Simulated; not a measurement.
## Geometry relaxation of SiO2 (part 1 of 2)

SiO2 (12 atoms in the cell), computed with DFT LDA, scalar-relativistic, plane waves, PAW, no spin polarisation.

The structure derives from a Materials Project entry. It belongs to a series of runs on one base structure; here: cell and atoms relaxed tightly for response. Figures and captions count atoms from 1; the log counts them from 0 in places.

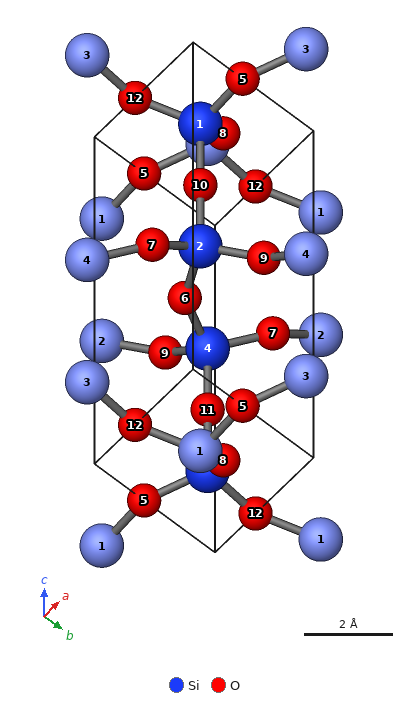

Figure 1. The input geometry (ball-and-stick view of the cell of the calculation, seen at an oblique angle; neighbours outside the cell are drawn fainter; atoms are numbered from 1 in the order of the input). An atom can appear more than once, as a periodic image. Near neighbours in the periodic cell (some may lie outside the picture): Si has 4 O at 1.60 to 1.61 Å; O has 2 Si at 1.60 to 1.61 Å.

Input
```yaml
crystal:
  lattice:
    - [5.0150048525, 0.0, 0.0]
    - [-2.5075024262, 4.3431216024, 0.0]
    - [0.0, 0.0, 8.539440513]
  atoms:
    - { symbol: Si, position: [0.6666666667, 0.3333333333, 0.9370470877] }
    - { symbol: Si, position: [0.6666666667, 0.3333333333, 0.5629529123] }
    - { symbol: Si, position: [0.3333333333, 0.6666666667, 0.0629529123] }
    - { symbol: Si, position: [0.3333333333, 0.6666666667, 0.4370470877] }
    - { symbol: O, position: [0.0, 0.4120635345, 0.0] }
    - { symbol: O, position: [0.4120635345, 0.4120635345, 0.5] }
    - { symbol: O, position: [0.5879364655, 0.0, 0.5] }
    - { symbol: O, position: [0.5879364655, 0.5879364655, 0.0] }
    - { symbol: O, position: [0.0, 0.5879364655, 0.5] }
    - { symbol: O, position: [0.6666666667, 0.3333333333, 0.75] }
    - { symbol: O, position: [0.3333333333, 0.6666666667, 0.25] }
    - { symbol: O, position: [0.4120635345, 0.0, 0.0] }
basis:
  ecutwfc: 420
kpoints:
  mp_grid: { grid: [6, 6, 4] }
hamiltonian:
  xc: lda
scf:
  occupations: { method: fixed }
output:
  forces: true
  stress: true
  eigenvalues: true
relax:
  adjacent_minimum: "off"
  f_tol: 0.001
  max_steps: 60
  cell: { stress_tol: 0.01 }
```

Run on 4 threads of Arm Neoverse V1, 24 GiB of memory available, shared host.

Launch command:
```bash
dft run input.yaml --threads 4 --pin off --max-ram 12288MiB --backend cpu --events-out ev --progress --plain --runs-dir out
```

Output
```
Engine: dft, aarch64-unknown-linux-gnu
Pseudopotentials: kind: paw
Pseudopotential: Si, paw, valence charge 4, recommended cutoff 420 eV (normal), Si.paw
Pseudopotential: O, paw, valence charge 6, recommended cutoff 420 eV (normal), O.paw
Functional definition: SPW92
  exchange = slater_x
  correlation = pw_c
Crystal: 12 atoms, lattice volume = 185.996 Å³
Basis set: ecut = 420 eV, 3671 PW (Γ)
Bands: 44, of which v1, the nominal top of the filled ones, is band 32 counted from 1 (31 counted from 0)
Symmetry: 12 space group operations
Space group: P6322 (ITA 182), of the structure as read, at distance tolerance 5.7e-5 Å
k-points: 21 of 144 (time reversal used)
Non-local potential: Si, projectors of the file, l = 0: 2, l = 1: 2, l = 2: 2
Non-local potential: O, projectors of the file, l = 0: 2, l = 1: 2, l = 2: 1
PAW form: soft (Blöchl's): semilocal exchange-correlation on the pseudo side does not see the compensation charge
PAW frozen core: Si, regenerated for the run's functional, and the local potential with it (the file was generated under x = pbe(κ = 0.804, μ = 0.2195149727645171), c = pbe(β = 0.06672455060314922))
PAW frozen core: O, regenerated for the run's functional, and the local potential with it (the file was generated under x = pbe(κ = 0.804, μ = 0.2195149727645171), c = pbe(β = 0.06672455060314922))
PAW one-centre angular grid: Si, 110 points (default); XC on 64 Gauss nodes
PAW one-centre angular grid: O, 110 points (default); XC on 64 Gauss nodes
Initial density: superposition of atomic densities (neutral atoms: chi_scale 0, normalization atom), corrected by the library's trained network
Initial wavefunctions: pseudopotential atomic-orbital guess
Functional: x = slater, c = lda
SCF iter   1: F=—  HF=-6890.748121 eV  |F-HF|=—  |Δ(HF+E_count)|=         —  Δρ=1.20e-2  dr2=2.38e-1  ethr=1.77e-3  ⟨swp⟩=4.5  Hψ=3968  notcnv=0  defer=193
preconditioner: auto → Resta (q_TF=auto, 2.284 Å⁻¹)  ε∞=2.8  [insulator: Δε(μ)=5.237 eV  Ē_g=16.286 eV  n_scr=36 (ndim 8)  ℏωp=21.8 eV  f_vac=0.278  ε∞_Penn≈2.8]
SCF iter   2: F=—  HF=-6890.680473 eV  |F-HF|=—  |Δ(HF+E_count)|=   6.76e-2  Δρ=3.20e-3  dr2=5.88e-3  ethr=3.71e-4  ⟨swp⟩=2.1  Hψ=1640  notcnv=0  defer=210
SCF iter   3: F=—  HF=-6890.678692 eV  |F-HF|=—  |Δ(HF+E_count)|=   1.78e-3  Δρ=1.39e-3  dr2=1.92e-3  ethr=9.18e-6  ⟨swp⟩=3.0  Hψ=1506  notcnv=0  defer=210
SCF iter   4: F=—  HF=-6890.678182 eV  |F-HF|=—  |Δ(HF+E_count)|=   5.10e-4  Δρ=6.11e-4  dr2=3.99e-4  ethr=3.00e-6  ⟨swp⟩=1.0  Hψ=832  notcnv=0  defer=210
SCF iter   5: F=—  HF=-6890.678067 eV  |F-HF|=—  |Δ(HF+E_count)|=   1.16e-4  Δρ=1.35e-4  dr2=2.36e-5  ethr=6.23e-7  ⟨swp⟩=1.0  Hψ=832  notcnv=0  defer=199
SCF iter   6: F=—  HF=-6890.677965 eV  |F-HF|=—  |Δ(HF+E_count)|=   1.02e-4  Δρ=3.21e-5  dr2=1.52e-6  ethr=3.69e-8  ⟨swp⟩=2.0  Hψ=1298  notcnv=0  defer=128
SCF iter   7: F=-6890.677965 eV  HF=-6890.677965 eV  |F-HF|=4.79e-8  |Δ(HF+E_count)|=   8.84e-8  Δρ=5.38e-6  dr2=4.03e-8  ethr=1.56e-10  ⟨swp⟩=13.9  Hψ=6082  notcnv=0
SCF 1 converged in 7 iterations: F = -6890.677965 eV  dr2 = 4.03e-8
  greatest PAW one-centre occupation: 0.857 electrons in one spin orbital (limit 2), on the O atom at site 6 (counted from 0), in its partial waves of l = 0
relax step   1: F+E_penalty+E_count = -6890.67796469 eV  Δ(F+E_penalty+E_count) = +0.000e0 eV  max|allowed force component| = 6.649e-4 eV/Å  Δτ_max = 0.0000 Å  P = -0.028 GPa  Ω = 185.996 Å³  (7 SCF iters, dr2 threshold 1.00e-7 eV, accepted)
Crystal: 12 atoms, lattice volume = 185.972 Å³
Initial density: handed on by an earlier stage of this run
Initial wavefunctions: those handed on with the density
iter 1 solved again at ethr=2.09e-9 eV; its pass at ethr=3.10e-3 eV (dr2=1.34e-6 eV) is discarded
SCF iter   1: F=—  HF=-6890.678071 eV  |F-HF|=—  |Δ(HF+E_count)|=         —  Δρ=2.75e-5  dr2=1.16e-6  ethr=2.09e-9  ⟨swp⟩=2.6  Hψ=3171  notcnv=0
preconditioner: auto → Resta (q_TF=auto, 2.284 Å⁻¹)  ε∞=2.8  [insulator: Δε(μ)=5.418 eV  Ē_g=16.402 eV  n_scr=36 (ndim 8)  ℏωp=21.8 eV  f_vac=0.269  ε∞_Penn≈2.8]
SCF iter   2: F=—  HF=-6890.678071 eV  |F-HF|=—  |Δ(HF+E_count)|=   3.02e-7  Δρ=1.05e-5  dr2=1.12e-7  ethr=1.82e-9  ⟨swp⟩=2.0  Hψ=1336  notcnv=0
SCF iter   3: F=—  HF=-6890.678071 eV  |F-HF|=—  |Δ(HF+E_count)|=   1.16e-8  Δρ=4.76e-6  dr2=3.03e-8  ethr=1.74e-10  ⟨swp⟩=2.0  Hψ=1439  notcnv=0
SCF iter   4: F=-6890.678071 eV  HF=-6890.678071 eV  |F-HF|=3.42e-10  |Δ(HF+E_count)|=  8.47e-10  Δρ=5.03e-7  dr2=3.60e-10  ethr=3.98e-12  ⟨swp⟩=5.9  Hψ=4847  notcnv=0
SCF 2 converged in 4 iterations: F = -6890.678071 eV  dr2 = 3.60e-10
  greatest PAW one-centre occupation: 0.857 electrons in one spin orbital (limit 2), on the O atom at site 8 (counted from 0), in its partial waves of l = 0
relax step   2: F+E_penalty+E_count = -6890.67807068 eV  Δ(F+E_penalty+E_count) = -1.060e-4 eV  max|allowed force component| = 1.596e-3 eV/Å  Δτ_max = 0.0001 Å  P = -0.013 GPa  Ω = 185.972 Å³  energy of the carried Pulay correction = +1.016e-4 eV  (4 SCF iters, dr2 threshold 2.55e-9 eV, accepted)
Crystal: 12 atoms, lattice volume = 185.910 Å³
iter 1 solved again at ethr=1.22e-8 eV; its pass at ethr=3.10e-3 eV (dr2=7.78e-6 eV) is discarded
SCF iter   1: F=—  HF=-6890.678440 eV  |F-HF|=—  |Δ(HF+E_count)|=         —  Δρ=7.03e-5  dr2=7.23e-6  ethr=1.22e-8  ⟨swp⟩=2.7  Hψ=3232  notcnv=0  defer=92
preconditioner: auto → Resta (q_TF=auto, 2.284 Å⁻¹)  ε∞=2.8  [insulator: Δε(μ)=5.419 eV  Ē_g=16.403 eV  n_scr=36 (ndim 8)  ℏωp=21.8 eV  f_vac=0.269  ε∞_Penn≈2.8]
SCF iter   2: F=—  HF=-6890.678441 eV  |F-HF|=—  |Δ(HF+E_count)|=   6.17e-7  Δρ=3.35e-5  dr2=1.18e-6  ethr=1.13e-8  ⟨swp⟩=2.0  Hψ=1278  notcnv=0  defer=92
SCF iter   3: F=—  HF=-6890.678342 eV  |F-HF|=—  |Δ(HF+E_count)|=   9.90e-5  Δρ=1.15e-5  dr2=1.98e-7  ethr=1.84e-9  ⟨swp⟩=2.0  Hψ=1507  notcnv=0  defer=92
SCF iter   4: F=—  HF=-6890.678342 eV  |F-HF|=—  |Δ(HF+E_count)|=   3.99e-8  Δρ=1.89e-6  dr2=6.55e-9  ethr=3.09e-10  ⟨swp⟩=2.9  Hψ=1644  notcnv=0  defer=92
SCF iter   5: F=—  HF=-6890.678342 eV  |F-HF|=—  |Δ(HF+E_count)|=   3.48e-9  Δρ=8.28e-7  dr2=1.16e-9  ethr=1.02e-11  ⟨swp⟩=2.0  Hψ=1259  notcnv=0  defer=92
SCF iter   6: F=-6890.678342 eV  HF=-6890.678342 eV  |F-HF|=5.55e-11  |Δ(HF+E_count)|=  2.64e-10  Δρ=4.52e-7  dr2=3.34e-10  ethr=1.00e-12  ⟨swp⟩=9.3  Hψ=4923  notcnv=0
SCF 3 converged in 6 iterations: F = -6890.678342 eV  dr2 = 3.34e-10
  greatest PAW one-centre occupation: 0.857 electrons in one spin orbital (limit 2), on the O atom at site 11 (counted from 0), in its partial waves of l = 0
relax step   3: F+E_penalty+E_count = -6890.67834158 eV  Δ(F+E_penalty+E_count) = -2.709e-4 eV  max|allowed force component| = 3.103e-3 eV/Å  Δτ_max = 0.0005 Å  P = +0.014 GPa  Ω = 185.910 Å³  energy of the carried Pulay correction = +3.651e-4 eV  (6 SCF iters, dr2 threshold 5.74e-10 eV, accepted)
Crystal: 12 atoms, lattice volume = 185.860 Å³
iter 1 solved again at ethr=1.09e-8 eV; its pass at ethr=3.10e-3 eV (dr2=6.99e-6 eV) is discarded
SCF iter   1: F=—  HF=-6890.678655 eV  |F-HF|=—  |Δ(HF+E_count)|=         —  Δρ=7.28e-5  dr2=7.18e-6  ethr=1.09e-8  ⟨swp⟩=2.7  Hψ=3235  notcnv=0  defer=92
preconditioner: auto → Resta (q_TF=auto, 2.284 Å⁻¹)  ε∞=2.8  [insulator: Δε(μ)=5.418 eV  Ē_g=16.404 eV  n_scr=36 (ndim 8)  ℏωp=21.8 eV  f_vac=0.269  ε∞_Penn≈2.8]
SCF iter   2: F=—  HF=-6890.678653 eV  |F-HF|=—  |Δ(HF+E_count)|=   2.42e-6  Δρ=3.72e-5  dr2=1.56e-6  ethr=1.09e-8  ⟨swp⟩=2.3  Hψ=1402  notcnv=0  defer=92
SCF iter   3: F=—  HF=-6890.678558 eV  |F-HF|=—  |Δ(HF+E_count)|=   9.43e-5  Δρ=1.12e-5  dr2=1.78e-7  ethr=2.44e-9  ⟨swp⟩=2.9  Hψ=1714  notcnv=0  defer=92
SCF iter   4: F=—  HF=-6890.678558 eV  |F-HF|=—  |Δ(HF+E_count)|=   4.54e-8  Δρ=2.31e-6  dr2=6.89e-9  ethr=2.79e-10  ⟨swp⟩=2.0  Hψ=1350  notcnv=0  defer=92
SCF iter   5: F=-6890.678558 eV  HF=-6890.678558 eV  |F-HF|=3.33e-10  |Δ(HF+E_count)|=   1.99e-9  Δρ=4.22e-7  dr2=4.63e-10  ethr=1.03e-12  ⟨swp⟩=7.5  Hψ=5122  notcnv=0
SCF 4 converged in 5 iterations: F = -6890.678558 eV  dr2 = 4.63e-10
relax step   4: F+E_penalty+E_count = -6890.67855823 eV  Δ(F+E_penalty+E_count) = -2.167e-4 eV  max|allowed force component| = 3.127e-3 eV/Å  Δτ_max = 0.0007 Å  P = +0.022 GPa  Ω = 185.860 Å³  energy of the carried Pulay correction = +5.758e-4 eV  (5 SCF iters, dr2 threshold 6.57e-10 eV, accepted)
Crystal: 12 atoms, lattice volume = 185.785 Å³
iter 1 solved again at ethr=4.10e-8 eV; its pass at ethr=3.10e-3 eV (dr2=2.62e-5 eV) is discarded
SCF iter   1: F=—  HF=-6890.678998 eV  |F-HF|=—  |Δ(HF+E_count)|=         —  Δρ=1.46e-4  dr2=2.85e-5  ethr=4.10e-8  ⟨swp⟩=3.0  Hψ=3233  notcnv=0  defer=92
preconditioner: auto → Resta (q_TF=auto, 2.284 Å⁻¹)  ε∞=2.8  [insulator: Δε(μ)=5.418 eV  Ē_g=16.403 eV  n_scr=36 (ndim 8)  ℏωp=21.8 eV  f_vac=0.269  ε∞_Penn≈2.8]
SCF iter   2: F=—  HF=-6890.678991 eV  |F-HF|=—  |Δ(HF+E_count)|=   6.95e-6  Δρ=7.48e-5  dr2=6.78e-6  ethr=4.10e-8  ⟨swp⟩=2.0  Hψ=1362  notcnv=0  defer=92
SCF iter   3: F=—  HF=-6890.678990 eV  |F-HF|=—  |Δ(HF+E_count)|=   1.07e-6  Δρ=1.59e-5  dr2=3.40e-7  ethr=1.06e-8  ⟨swp⟩=2.4  Hψ=1292  notcnv=0  defer=92
SCF iter   4: F=—  HF=-6890.678890 eV  |F-HF|=—  |Δ(HF+E_count)|=   1.00e-4  Δρ=4.84e-6  dr2=3.11e-8  ethr=5.32e-10  ⟨swp⟩=2.0  Hψ=1468  notcnv=0  defer=92
SCF iter   5: F=—  HF=-6890.678890 eV  |F-HF|=—  |Δ(HF+E_count)|=  4.00e-11  Δρ=1.22e-6  dr2=3.11e-9  ethr=4.86e-11  ⟨swp⟩=2.0  Hψ=1370  notcnv=0  defer=92
SCF iter   6: F=-6890.678890 eV  HF=-6890.678890 eV  |F-HF|=5.25e-10  |Δ(HF+E_count)|=   1.24e-9  Δρ=8.36e-7  dr2=1.14e-9  ethr=2.63e-12  ⟨swp⟩=9.7  Hψ=4700  notcnv=0
SCF 5 converged in 6 iterations: F = -6890.678890 eV  dr2 = 1.14e-9
relax step   5: F+E_penalty+E_count = -6890.67888962 eV  Δ(F+E_penalty+E_count) = -3.314e-4 eV  max|allowed force component| = 1.453e-3 eV/Å  Δτ_max = 0.0014 Å  P = +0.016 GPa  Ω = 185.785 Å³  energy of the carried Pulay correction = +8.990e-4 eV  (6 SCF iters, dr2 threshold 1.69e-9 eV, accepted)
Crystal: 12 atoms, lattice volume = 185.779 Å³
iter 1 solved again at ethr=2.55e-9 eV; its pass at ethr=3.10e-3 eV (dr2=1.63e-6 eV) is discarded
SCF iter   1: F=—  HF=-6890.678914 eV  |F-HF|=—  |Δ(HF+E_count)|=         —  Δρ=3.63e-5  dr2=1.83e-6  ethr=2.55e-9  ⟨swp⟩=3.0  Hψ=3595  notcnv=0  defer=4
SCF iter   2: F=—  HF=-6890.678914 eV  |F-HF|=—  |Δ(HF+E_count)|=   6.23e-7  Δρ=1.71e-5  dr2=4.27e-7  ethr=2.55e-9  ⟨swp⟩=2.6  Hψ=1465  notcnv=0  defer=4
SCF iter   3: F=—  HF=-6890.678913 eV  |F-HF|=—  |Δ(HF+E_count)|=   1.60e-7  Δρ=5.49e-6  dr2=3.83e-8  ethr=6.67e-10  ⟨swp⟩=2.2  Hψ=1328  notcnv=0  defer=4
SCF iter   4: F=—  HF=-6890.678913 eV  |F-HF|=—  |Δ(HF+E_count)|=   1.06e-8  Δρ=1.27e-6  dr2=2.46e-9  ethr=5.99e-11  ⟨swp⟩=2.0  Hψ=1428  notcnv=0  defer=4
SCF iter   5: F=-6890.678913 eV  HF=-6890.678913 eV  |F-HF|=2.09e-11  |Δ(HF+E_count)|=  1.67e-10  Δρ=4.56e-7  dr2=3.69e-10  ethr=1.39e-12  ⟨swp⟩=7.9  Hψ=4563  notcnv=0
SCF 6 converged in 5 iterations: F = -6890.678913 eV  dr2 = 3.69e-10
  greatest PAW one-centre occupation: 0.857 electrons in one spin orbital (limit 2), on the O atom at site 7 (counted from 0), in its partial waves of l = 0
relax step   6: F+E_penalty+E_count = -6890.67891340 eV  Δ(F+E_penalty+E_count) = -2.378e-5 eV  max|allowed force component| = 2.402e-4 eV/Å  Δτ_max = 0.0003 Å  P = +0.004 GPa  Ω = 185.779 Å³  energy of the carried Pulay correction = +9.216e-4 eV  (5 SCF iters, dr2 threshold 8.91e-10 eV, accepted)
Initial wavefunctions: pseudopotential atomic-orbital guess (no wavefunctions were taken with the density)
iter 1 solved again at ethr=5.54e-8 eV; its pass at ethr=3.10e-3 eV (dr2=3.54e-5 eV) is discarded
SCF iter   1: F=—  HF=-6890.677726 eV  |F-HF|=—  |Δ(HF+E_count)|=         —  Δρ=1.56e-5  dr2=6.42e-8  ethr=5.54e-8  ⟨swp⟩=3.5  Hψ=6442  notcnv=0  defer=209
preconditioner: auto → Resta (q_TF=auto, 2.284 Å⁻¹)  ε∞=2.8  [insulator: Δε(μ)=5.418 eV  Ē_g=16.418 eV  n_scr=36 (ndim 8)  ℏωp=21.8 eV  f_vac=0.268  ε∞_Penn≈2.8]
SCF iter   2: F=—  HF=-6890.677630 eV  |F-HF|=—  |Δ(HF+E_count)|=   9.55e-5  Δρ=7.23e-6  dr2=1.54e-8  ethr=1.00e-10  ⟨swp⟩=2.6  Hψ=1540  notcnv=0  defer=206
SCF iter   3: F=—  HF=-6890.677630 eV  |F-HF|=—  |Δ(HF+E_count)|=   4.12e-9  Δρ=2.27e-6  dr2=1.39e-9  ethr=2.40e-11  ⟨swp⟩=2.1  Hψ=1409  notcnv=0  defer=206
SCF iter   4: F=—  HF=-6890.677630 eV  |F-HF|=—  |Δ(HF+E_count)|=  2.76e-10  Δρ=9.40e-8  dr2=8.77e-12  ethr=2.17e-12  ⟨swp⟩=2.0  Hψ=1336  notcnv=0  defer=206
SCF iter   5: F=-6890.677630 eV  HF=-6890.677630 eV  |F-HF|=3.64e-12  |Δ(HF+E_count)|=  6.37e-12  Δρ=2.42e-8  dr2=1.82e-12  ethr=1.00e-12  ⟨swp⟩=15.6  Hψ=6021  notcnv=0
SCF 7 converged in 5 iterations: F = -6890.677630 eV  dr2 = 1.82e-12
relax step   7: F+E_penalty+E_count = -6890.67763045 eV  Δ(F+E_penalty+E_count) = +1.283e-3 eV  max|allowed force component| = 2.296e-4 eV/Å  Δτ_max = 0.0000 Å  P = -0.005 GPa  Ω = 185.779 Å³  stress off target by 6.27e-3 GPa  SCF on the basis re-selected at this cell (its energy is not comparable with the rows above)  (5 SCF iters)
```

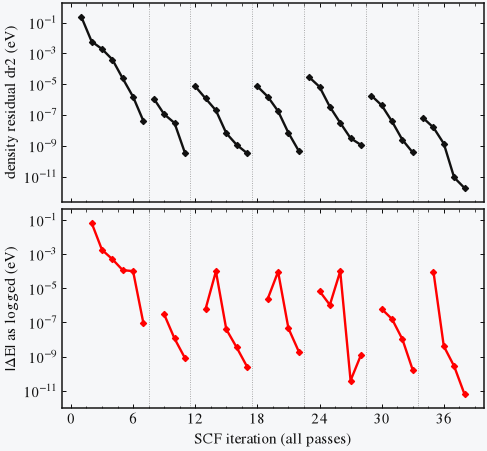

Figure 2. Convergence of the self-consistent field: density residual dr2 and size of the energy change against the SCF iteration. The dotted lines part the SCF passes of the relaxation: geometry steps, rejected trials and re-solves on a re-selected basis. The 7 passes take 4 to 7 iterations each, 38 in all.

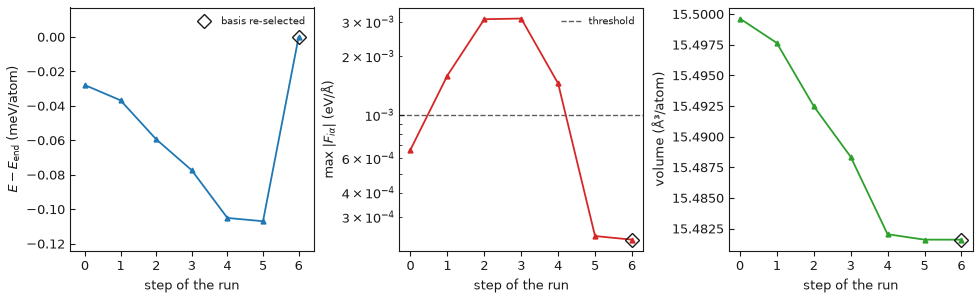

Figure 3. Progress of the relaxation, step by step (the first geometry is step 0 here and step 1 in the log). Over 5 geometry steps the energy falls by 0.1 meV per atom. The largest force component goes from 0.00067 to 0.00023 eV/Å. Pressure: −0.03 GPa at the start and 0.00 GPa at the end. No atom moves by more than 0.005 Å relative to the cell. A last SCF at the same geometry on a re-selected plane-wave basis shifts the energy by +0.1 meV per atom.
